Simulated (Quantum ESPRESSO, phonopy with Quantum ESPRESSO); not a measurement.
# AlAs (F-43m): phonons against volume, part 6 of 8

Aim: how the vibrations of AlAs shift with volume, and the expansion that follows.

What experiment has found for this phase:
- heat capacity C_P per formula unit 45.8 J/mol/K and bulk modulus 77 GPa near room temperature (given in “High-Throughput Prediction of Finite-Temperature Properties using the Quasi-Harmonic Approximation”, 2016, arXiv:1603.06924)

Quantum ESPRESSO 7.5; DFT PBE, scalar-relativistic, plane waves, GBRV ultrasoft pseudopotentials.

So far. Step 5 (Zone-centre response): The Born charges sum to zero within 0.077 e; the rest is removed before use. Acoustic frequencies in this log differ from zero by the error of the sum rule, which ph.x does not impose. Step 6 (Forces on a displaced cell): At this level the gap is 1.49 eV on the k-mesh of the self-consistent run, which can miss the band edges.

## Step 8: Lattice dynamics at this volume, V/V0 1

This step: DFT PBE, scalar-relativistic, plane waves, GBRV ultrasoft pseudopotentials (phonopy with Quantum ESPRESSO 4.10.0 / 7.5).

Run time: 18 min. Hardware: 4 threads of Intel Xeon 6975P-C (Granite Rapids), shared host; 71 min of CPU time.

Numbers from this step:

* point group: -43m
* highest frequency: 382.1 cm⁻¹
* Debye temperature from the second moment: 474 K
* lowest frequency on the path: 0 cm⁻¹
* zero-point energy: 0.08514 eV/cell
* Γ frequencies: 0, 0, 0, 346.8, 346.8, 346.8 cm⁻¹ (negative: imaginary)

Phonopy, LO-TO term from ph.x's tensors. The phonon branches at the labelled points (cm⁻¹):

| point | branch 1 | branch 2 | branch 3 | branch 4 | branch 5 | branch 6 |
| --- | --- | --- | --- | --- | --- | --- |
| Γ | 0 | 0 | 0 | 347 | 347 | 381 |
| X | 98 | 98 | 210 | 305 | 305 | 371 |
| U | 98 | 131 | 195 | 311 | 314 | 352 |
| jump to K | 98 | 131 | 195 | 311 | 314 | 352 |
| Γ | 0 | 0 | 0 | 347 | 347 | 381 |
| L | 75 | 75 | 206 | 330 | 330 | 349 |
| W | 117 | 123 | 190 | 308 | 333 | 334 |
| X | 98 | 98 | 210 | 305 | 305 | 371 |

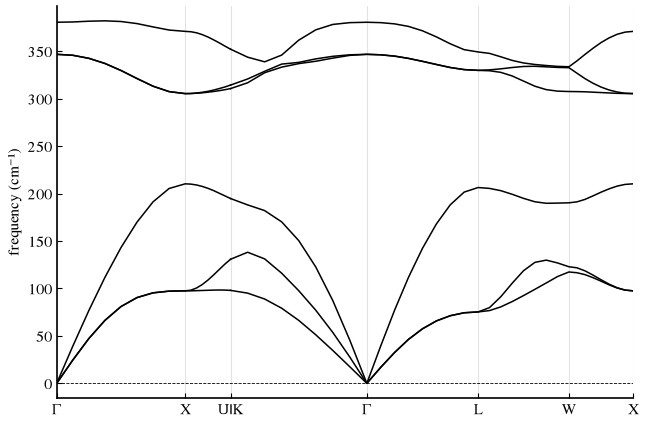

Phonon branches along the path.

Harmonic. Thermo, by row:

| T (K) | F_vib (meV/atom) | S (J/mol-atom/K) | C_V (J/mol-atom/K) |
| --- | --- | --- | --- |
| 0 | 42.57 | 0 | 0 |
| 50 | 42.17 | 2.69 | 5.489 |
| 100 | 39.27 | 8.574 | 11.97 |
| 150 | 33.3 | 14.38 | 16.63 |
| 200 | 24.47 | 19.58 | 19.45 |
| 250 | 13.12 | 24.12 | 21.12 |
| 300 | -0.42 | 28.07 | 22.16 |
| 350 | -15.89 | 31.54 | 22.84 |
| 400 | -33.05 | 34.62 | 23.3 |
| 450 | -51.72 | 37.39 | 23.63 |
| 500 | -71.75 | 39.89 | 23.87 |
| 550 | -93.02 | 42.17 | 24.05 |
| 600 | -115.4 | 44.27 | 24.18 |
| 650 | -138.9 | 46.21 | 24.29 |
| 700 | -163.3 | 48.02 | 24.38 |
| 750 | -188.6 | 49.7 | 24.45 |
| 800 | -214.8 | 51.28 | 24.51 |
| 850 | -241.8 | 52.77 | 24.56 |
| 900 | -269.5 | 54.17 | 24.6 |
| 950 | -297.9 | 55.5 | 24.63 |
| 1000 | -327 | 56.77 | 24.66 |

The modes has structure finer than the step of the table below, so its rows give means over 25 cm⁻¹, whole bins alone (the curve runs from -10 to 404 cm⁻¹). Peaks (cm⁻¹: height): Al 96.6: 0.0124, 333.3: 0.0634; As 96.6: 0.0346, 190.3: 0.0398, 333.3: 0.0193.

Phonopy on the run's constants, 17x17x17 mesh, Gaussian sigma 3.0 cm⁻¹. The modes by wavenumber; means over each step; values in 1/cm⁻¹/cell:

| wavenumber (cm⁻¹) | Al | As |
| --- | --- | --- |
| 25 | 2.9e-4 | 8.3e-4 |
| 50 | 0.00127 | 0.00369 |
| 75 | 0.00567 | 0.0167 |
| 100 | 0.00958 | 0.0272 |
| 125 | 0.00469 | 0.0136 |
| 150 | 7.2e-4 | 0.00369 |
| 175 | 0.00104 | 0.0112 |
| 200 | 6.2e-4 | 0.0191 |
| 225 | 2.4e-7 | 5.0e-5 |
| 250 | 0 | 0 |
| 275 | 0 | 0 |
| 300 | 0.00813 | 0.00319 |
| 325 | 0.0465 | 0.0143 |
| 350 | 0.0297 | 0.00464 |
| 375 | 0.0118 | 0.00179 |

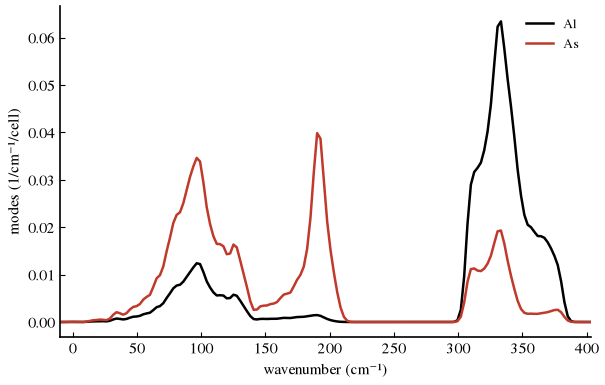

Modes, plotted against wavenumber.

No LO-TO term. Modes at Γ, with each element's share of the kinetic energy:

| mode | frequency (cm⁻¹) | symmetry | Al % | As % |
| --- | --- | --- | --- | --- |
| 1 | 0.0 | T2 | 26 | 74 |
| 2 | 0.0 | T2 | 26 | 74 |
| 3 | 0.0 | T2 | 26 | 74 |
| 4 | 346.8 | T2 | 74 | 26 |
| 5 | 346.8 | T2 | 74 | 26 |
| 6 | 346.8 | T2 | 74 | 26 |

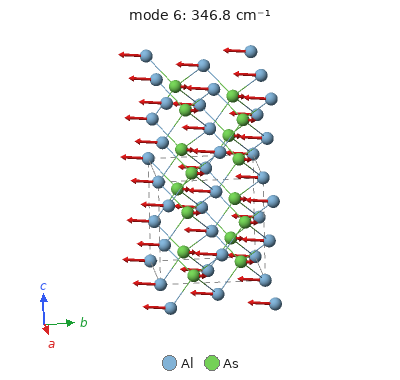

Displacement patterns of mode 6 at Γ; arrows are exaggerated. Bonds to atoms that aren't drawn are left out. 2×1×2 conventional cells are drawn. Some periodic images of atoms are drawn too.

No mode is imaginary beyond numerical noise along the path.

The time given is that of the 2 pw.x runs on displaced cells behind this step.

The supercell is 9.9 Å across at its narrowest and was not tested against a larger one: only its own wavevectors are exact, and acoustic branches between them, with the entropy at low temperature, can be off.

## Step 9: Self-consistent run, V/V0 1.015

A tight ground state at this cell gives the energy of this member; its pressure is the stress at this cutoff, which can carry an offset from the finite basis.

This step: DFT PBE, scalar-relativistic, plane waves, GBRV ultrasoft pseudopotentials (Quantum ESPRESSO 7.5).

System of this step: AlAs. It takes space group F-43m (No. 216, cubic). The conventional cell has a = 5.762 Å, b = 5.762 Å, c = 5.762 Å, α = 90.00°, β = 90.00°, γ = 90.00°. Al has 4 As at 2.50 Å nearest. Nearest to As lie 4 Al at 2.50 Å. Farther neighbours are not listed.

Contents of scf.in:

```
&control
   calculation = 'scf'
   prefix = 'x'
   outdir = './tmp'
   pseudo_dir = './pseudo'
   tprnfor = .true.
   tstress = .true.
/
&system
   ibrav = 0
   nat = 2
   ntyp = 2
   ecutwfc = 40.0
   ecutrho = 240.0
   occupations = 'fixed'
   nbnd = 6
/
&electrons
   conv_thr = 1.0d-12
   mixing_beta = 0.7
   electron_maxstep = 100
/
ATOMIC_SPECIES
 Al     26.9815  Al.upf
 As     74.9216  As.upf
CELL_PARAMETERS angstrom
     0.000000000    2.881051941    2.881051941
     2.881051941    0.000000000    2.881051941
     2.881051941    2.881051941    0.000000000
ATOMIC_POSITIONS crystal
 Al     0.000000000   0.000000000   0.000000000
 As     0.250000000   0.250000000   0.250000000
K_POINTS automatic
 8 8 8 0 0 0
```

Run with:

```console
$ OMP_NUM_THREADS=1 mpirun -n 4 pw.x -nk 4 -in scf.in > scf.out
```

What it wrote:

```text
[banner, memory and clock lines left out]
Program PWSCF v.7.5

     Message from routine setup:
     using ibrav=0 with symmetry is DISCOURAGED, use correct ibrav instead

     G-vector sticks info

     bravais-lattice index     =            0
     lattice parameter (alat)  =       7.6995  a.u.
     unit-cell volume          =     322.7601 (a.u.)^3
     number of atoms/cell      =            2
     number of atomic types    =            2
     number of electrons       =         8.00
[...]
atom    2 type  2   force =     0.00000000    0.00000000   -0.00000000

     Total force =     0.000000     Total SCF correction =     0.000000

     Computing stress (Cartesian axis) and pressure

          total   stress  (Ry/bohr**3)                   (kbar)     P=       -9.65
[...]
-0.00000000  -0.00006563   0.00000000           -0.00       -9.65        0.00
  -0.00000000   0.00000000  -0.00006563           -0.00        0.00       -9.65

     XML data file, charge density, pseudopotentials, collected wavefunctions
[key lines of the parts left out:]
!    total energy              =     -47.05114613 Ry
convergence has been achieved in  15 iterations
```

The job ended after 4.1 s (4 MPI ranks).

At this level the gap is 1.52 eV on the k-mesh of the self-consistent run, which can miss the band edges.

## Step 10: Zone-centre response

In a polar crystal the Born charges and ε∞ give the long-range dipole term that a finite supercell misses. They are those of this k-mesh and were not tested on a denser one; where the gap is small they converge slowly, and the LO modes with them.

Contents of ph.in:

```
phonons
&inputph
   prefix = 'x'
   outdir = './tmp'
   fildyn = 'x.dyn'
   tr2_ph = 1.0d-18
   epsil = .true.
/
0.000000000 0.000000000 0.000000000
```

scf.in is that of step 9.

Run with:

```console
$ OMP_NUM_THREADS=1 mpirun -n 4 ph.x -nk 4 -in ph.in > ph.out
```

What it wrote:

```text
[banner, memory and clock lines left out]
Program PHONON v.7.5

     ./tmp/x.save/

     IMPORTANT: XC functional enforced from input :
     Exchange-correlation= PBE
                           (   1   4   3   4   0   0   0)
     Any further DFT definition will be discarded
     Please, verify this is what you really want

     G-vector sticks info

     Reading collected, re-writing distributed wavefunctions in ./tmp/

     Number and degeneracy of irreps per q-point
       N         xq(1)         xq(2)         xq(3)   N irreps
[...]
freq (    1) =      -0.075473 [THz] =      -2.517496 [cm-1]
     freq (    2) =      -0.075473 [THz] =      -2.517496 [cm-1]
     freq (    3) =      -0.075473 [THz] =      -2.517496 [cm-1]
     freq (    4) =      10.212756 [THz] =     340.660863 [cm-1]
     freq (    5) =      10.212756 [THz] =     340.660863 [cm-1]
     freq (    6) =      10.212756 [THz] =     340.660863 [cm-1]
 **************************************************************************

     Mode symmetry, T_d (-43m)  point group:

     freq (   1-   3) =         -2.5  [cm-1]   --> T_2  G_15 P_4   I+R
     freq (   4-   6) =        340.7  [cm-1]   --> T_2  G_15 P_4   I+R
```

It took 22 s on 4 MPI ranks; 86 s of CPU time.

ε∞:

```
10.30  0.00  0.00
 0.00 10.30  0.00
 0.00  0.00 10.30
```

The Born charges sum to zero within 0.078 e; the rest is removed before use. Acoustic frequencies in this log differ from zero by the error of the sum rule, which ph.x does not impose.

## Step 11: A displaced supercell

One atom (for the harmonic constants) or a pair of atoms (for the cubic ones) is moved by a few hundredths of an ångström; the forces on all atoms give a column of force constants. The threshold is tight because the forces are small.

System of this step: AlAs. The cell holds 54 atoms: 27 Al and 27 As. Its edges and angles: a = 12.223 Å, b = 12.223 Å, c = 12.223 Å, α = 60.0°, β = 60.0°, γ = 60.0°. It derives from AlAs, repeated 3×3×3.

Contents of disp-00001.in:

```
&control
   calculation = 'scf'
   prefix = 'x'
   outdir = './tmp'
   pseudo_dir = './pseudo'
   tprnfor = .true.
   disk_io = 'none'
/
&system
   ibrav = 0
   nat = 54
   ntyp = 2
   ecutwfc = 40.0
   ecutrho = 240.0
   occupations = 'fixed'
   nbnd = 110
/
&electrons
   conv_thr = 1.0d-11
   mixing_beta = 0.7
   electron_maxstep = 100
/
ATOMIC_SPECIES
 Al     26.9815  Al.upf
 As     74.9216  As.upf
CELL_PARAMETERS angstrom
     0.000000000    8.643155823    8.643155823
     8.643155823    0.000000000    8.643155823
     8.643155823    8.643155823    0.000000000
ATOMIC_POSITIONS crystal
 Al     0.001636224   0.000000000   0.000000000
 Al     0.333333333   0.000000000   0.000000000
 Al     0.666666667   0.000000000   0.000000000
 Al     0.000000000   0.333333333   0.000000000
 Al     0.333333333   0.333333333   0.000000000
 Al     0.666666667   0.333333333   0.000000000
 Al     0.000000000   0.666666667   0.000000000
 Al     0.333333333   0.666666667   0.000000000
 Al     0.666666667   0.666666667   0.000000000
 Al     0.000000000   0.000000000   0.333333333
 Al     0.333333333   0.000000000   0.333333333
 Al     0.666666667   0.000000000   0.333333333
 Al     0.000000000   0.333333333   0.333333333
 Al     0.333333333   0.333333333   0.333333333
 Al     0.666666667   0.333333333   0.333333333
 Al     0.000000000   0.666666667   0.333333333
 Al     0.333333333   0.666666667   0.333333333
 Al     0.666666667   0.666666667   0.333333333
 Al     0.000000000   0.000000000   0.666666667
 Al     0.333333333   0.000000000   0.666666667
 Al     0.666666667   0.000000000   0.666666667
 Al     0.000000000   0.333333333   0.666666667
 Al     0.333333333   0.333333333   0.666666667
 Al     0.666666667   0.333333333   0.666666667
 Al     0.000000000   0.666666667   0.666666667
 Al     0.333333333   0.666666667   0.666666667
 Al     0.666666667   0.666666667   0.666666667
 As     0.083333333   0.083333333   0.083333333
 As     0.416666667   0.083333333   0.083333333
 As     0.750000000   0.083333333   0.083333333
 As     0.083333333   0.416666667   0.083333333
 As     0.416666667   0.416666667   0.083333333
 As     0.750000000   0.416666667   0.083333333
 As     0.083333333   0.750000000   0.083333333
 As     0.416666667   0.750000000   0.083333333
 As     0.750000000   0.750000000   0.083333333
 As     0.083333333   0.083333333   0.416666667
 As     0.416666667   0.083333333   0.416666667
 As     0.750000000   0.083333333   0.416666667
 As     0.083333333   0.416666667   0.416666667
 As     0.416666667   0.416666667   0.416666667
 As     0.750000000   0.416666667   0.416666667
 As     0.083333333   0.750000000   0.416666667
 As     0.416666667   0.750000000   0.416666667
 As     0.750000000   0.750000000   0.416666667
 As     0.083333333   0.083333333   0.750000000
 As     0.416666667   0.083333333   0.750000000
 As     0.750000000   0.083333333   0.750000000
 As     0.083333333   0.416666667   0.750000000
 As     0.416666667   0.416666667   0.750000000
 As     0.750000000   0.416666667   0.750000000
 As     0.083333333   0.750000000   0.750000000
 As     0.416666667   0.750000000   0.750000000
 As     0.750000000   0.750000000   0.750000000
K_POINTS automatic
 2 2 2 0 0 0
```

Run with:

```console
$ OMP_NUM_THREADS=1 mpirun -n 2 pw.x -nk 2 -in disp-00001.in > disp-00001.out
```

What it wrote:

```text
[banner, memory and clock lines left out]
Program PWSCF v.7.5

     Message from routine setup:
     using ibrav=0 with symmetry is DISCOURAGED, use correct ibrav instead

     G-vector sticks info

     bravais-lattice index     =            0
     lattice parameter (alat)  =      23.0986  a.u.
     unit-cell volume          =    8714.5231 (a.u.)^3
     number of atoms/cell      =           54
     number of atomic types    =            2
     number of electrons       =       216.00
[...]
atom    1 type  1   force =    -0.00017341   -0.00490665   -0.00490665
     atom    2 type  1   force =    -0.00014314    0.00031083    0.00031083
     atom    3 type  1   force =     0.00014741    0.00030620    0.00030620
[...]
atom   53 type  2   force =     0.00002319    0.00001193    0.00001193
     atom   54 type  2   force =    -0.00000006   -0.00001090   -0.00001090

     Total force =     0.008494     Total SCF correction =     0.000003
     Message from routine punch:
     Nothing written, as per user request (disk_io='none')
[key lines of the parts left out:]
!    total energy              =   -1270.36012724 Ry
convergence has been achieved in  20 iterations
```

The job ended after 17 min (2 MPI ranks).

## Step 12: Phonons, V/V0 1.015

This step: DFT PBE, scalar-relativistic, plane waves, GBRV ultrasoft pseudopotentials (phonopy with Quantum ESPRESSO 4.10.0 / 7.5).

It took 18 min on 4 threads; 68 min of CPU time.

Phonopy, LO-TO term from ph.x's tensors. Phonon branches along the path, in cm⁻¹:

| point | branch 1 | branch 2 | branch 3 | branch 4 | branch 5 | branch 6 |
| --- | --- | --- | --- | --- | --- | --- |
| Γ | 0 | 0 | 0 | 341 | 341 | 375 |
| X | 99 | 99 | 207 | 297 | 297 | 366 |
| U | 99 | 132 | 191 | 303 | 307 | 346 |
| jump to K | 99 | 132 | 191 | 303 | 307 | 346 |
| Γ | 0 | 0 | 0 | 341 | 341 | 375 |
| L | 77 | 77 | 204 | 323 | 323 | 343 |
| W | 118 | 124 | 187 | 300 | 325 | 328 |
| X | 99 | 99 | 207 | 297 | 297 | 366 |

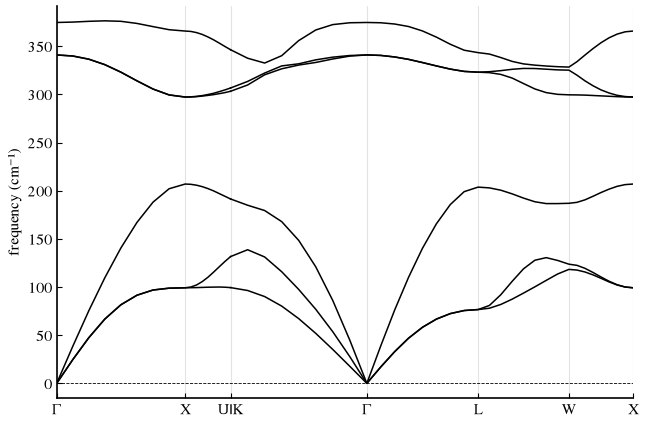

Phonon branches along the path.

No mode is imaginary beyond numerical noise along the path. The highest zone-centre mode (no LO–TO term) moved by -1.7 % for a volume change of +1.5 %.

The time given is that of the 2 pw.x runs on displaced cells behind this step.

## Step 13: Ground state at this cell, V/V0 0.985

A tight ground state at this cell gives the energy of this member; its pressure is the stress at this cutoff, which can carry an offset from the finite basis.

This step: DFT PBE, scalar-relativistic, plane waves, GBRV ultrasoft pseudopotentials (Quantum ESPRESSO 7.5).

System of this step: AlAs. The structure is cubic, space group F-43m (No. 216). Conventional cell: a = 5.705 Å, b = 5.705 Å, c = 5.705 Å, α = 90.00°, β = 90.00°, γ = 90.00°. Al has 4 As at 2.47 Å nearest. As has 4 Al at 2.47 Å nearest. Farther neighbours are not listed.

scf.in: that of step 10 with these lines changed.

```diff
@@ -26,5 +26,5 @@
 CELL_PARAMETERS angstrom
-     0.000000000    2.881051941    2.881051941
-     2.881051941    0.000000000    2.881051941
-     2.881051941    2.881051941    0.000000000
+     0.000000000    2.852382856    2.852382856
+     2.852382856    0.000000000    2.852382856
+     2.852382856    2.852382856    0.000000000
 ATOMIC_POSITIONS crystal
```

Run with:

```console
$ OMP_NUM_THREADS=1 mpirun -n 4 pw.x -nk 4 -in scf.in > scf.out
```

What it wrote:

```text
[banner, memory and clock lines left out]
Program PWSCF v.7.5

     Message from routine setup:
     using ibrav=0 with symmetry is DISCOURAGED, use correct ibrav instead

     G-vector sticks info

     bravais-lattice index     =            0
     lattice parameter (alat)  =       7.6229  a.u.
     unit-cell volume          =     313.2204 (a.u.)^3
     number of atoms/cell      =            2
     number of atomic types    =            2
     number of electrons       =         8.00
[...]
atom    2 type  2   force =     0.00000000    0.00000000    0.00000000

     Total force =     0.000000     Total SCF correction =     0.000000

     Computing stress (Cartesian axis) and pressure

          total   stress  (Ry/bohr**3)                   (kbar)     P=       10.55
[...]
-0.00000000   0.00007169  -0.00000000           -0.00       10.55       -0.00
  -0.00000000  -0.00000000   0.00007169           -0.00       -0.00       10.55

     XML data file, charge density, pseudopotentials, collected wavefunctions
[key lines of the parts left out:]
!    total energy              =     -47.05112500 Ry
convergence has been achieved in  11 iterations
```

Wall time 3.2 s (4 MPI ranks); 11 s of CPU time.

The run ends at a pressure of 1.06 GPa.

## Step 14: Born charges and dielectric tensor

In a polar crystal the Born charges and ε∞ give the long-range dipole term that a finite supercell misses. They are those of this k-mesh and were not tested on a denser one; where the gap is small they converge slowly, and the LO modes with them.

ph.in is that of step 10.

scf.in is that of step 13.

Run with:

```console
$ OMP_NUM_THREADS=1 mpirun -n 4 ph.x -nk 4 -in ph.in > ph.out
```

What it wrote:

```text
[banner, memory and clock lines left out]
Program PHONON v.7.5

     ./tmp/x.save/

     IMPORTANT: XC functional enforced from input :
     Exchange-correlation= PBE
                           (   1   4   3   4   0   0   0)
     Any further DFT definition will be discarded
     Please, verify this is what you really want

     G-vector sticks info

     Reading collected, re-writing distributed wavefunctions in ./tmp/

     Number and degeneracy of irreps per q-point
       N         xq(1)         xq(2)         xq(3)   N irreps
[...]
freq (    1) =      -0.106118 [THz] =      -3.539709 [cm-1]
     freq (    2) =      -0.106118 [THz] =      -3.539709 [cm-1]
     freq (    3) =      -0.106118 [THz] =      -3.539709 [cm-1]
     freq (    4) =      10.572039 [THz] =     352.645257 [cm-1]
     freq (    5) =      10.572039 [THz] =     352.645257 [cm-1]
     freq (    6) =      10.572039 [THz] =     352.645257 [cm-1]
 **************************************************************************

     Mode symmetry, T_d (-43m)  point group:

     freq (   1-   3) =         -3.5  [cm-1]   --> T_2  G_15 P_4   I+R
     freq (   4-   6) =        352.6  [cm-1]   --> T_2  G_15 P_4   I+R
```

The job ended after 20 s (4 MPI ranks).

ε∞:

```
9.99 0.00 0.00
0.00 9.99 0.00
0.00 0.00 9.99
```

The Born charges sum to zero within 0.075 e; the rest is removed before use. Acoustic frequencies in this log differ from zero by the error of the sum rule, which ph.x does not impose.

## Step 15: A displaced supercell

One atom (for the harmonic constants) or a pair of atoms (for the cubic ones) is moved by a few hundredths of an ångström; the forces on all atoms give a column of force constants. The threshold is tight because the forces are small.

System of this step: AlAs. The cell holds 54 atoms: 27 Al and 27 As. Its edges and angles: a = 12.102 Å, b = 12.102 Å, c = 12.102 Å, α = 60.0°, β = 60.0°, γ = 60.0°. It derives from AlAs, repeated 3×3×3.

disp-00001.in: that of step 11 with these lines changed.

```diff
@@ -26,7 +26,7 @@
 CELL_PARAMETERS angstrom
-     0.000000000    8.643155823    8.643155823
-     8.643155823    0.000000000    8.643155823
-     8.643155823    8.643155823    0.000000000
+     0.000000000    8.557148567    8.557148567
+     8.557148567    0.000000000    8.557148567
+     8.557148567    8.557148567    0.000000000
 ATOMIC_POSITIONS crystal
- Al     0.001636224   0.000000000   0.000000000
+ Al     0.001652669   0.000000000   0.000000000
  Al     0.333333333   0.000000000   0.000000000
```

Run with:

```console
$ OMP_NUM_THREADS=1 mpirun -n 2 pw.x -nk 2 -in disp-00001.in > disp-00001.out
```

What it wrote:

```text
[banner, memory and clock lines left out]
Program PWSCF v.7.5

     Message from routine setup:
     using ibrav=0 with symmetry is DISCOURAGED, use correct ibrav instead

     G-vector sticks info

     bravais-lattice index     =            0
     lattice parameter (alat)  =      22.8688  a.u.
     unit-cell volume          =    8456.9510 (a.u.)^3
     number of atoms/cell      =           54
     number of atomic types    =            2
     number of electrons       =       216.00
[...]
atom    1 type  1   force =    -0.00019078   -0.00528853   -0.00528853
     atom    2 type  1   force =    -0.00014239    0.00032260    0.00032260
     atom    3 type  1   force =     0.00014669    0.00031773    0.00031773
[...]
atom   53 type  2   force =     0.00002356    0.00001139    0.00001139
     atom   54 type  2   force =     0.00000004   -0.00001124   -0.00001124

     Total force =     0.009206     Total SCF correction =     0.000002
     Message from routine punch:
     Nothing written, as per user request (disk_io='none')
[key lines of the parts left out:]
!    total energy              =   -1270.35935053 Ry
convergence has been achieved in  18 iterations
```

The job ended after 17 min (2 MPI ranks).

(Part 6 of 8 ends here.)

[Logs are printed without paths, hosts, clocks, repeated set-up lines and the standing remarks that a program may print on its own settings, such as how far it seeks lower states.]

[Hosts, paths, dates, database ids (printed as entryN), source tags and the programs' standing remarks are cut or masked in the printed files.]

[A step with changed settings may run another functional than the one named; its input shows which.]

[Of the runs on displaced cells, only some may be shown.]
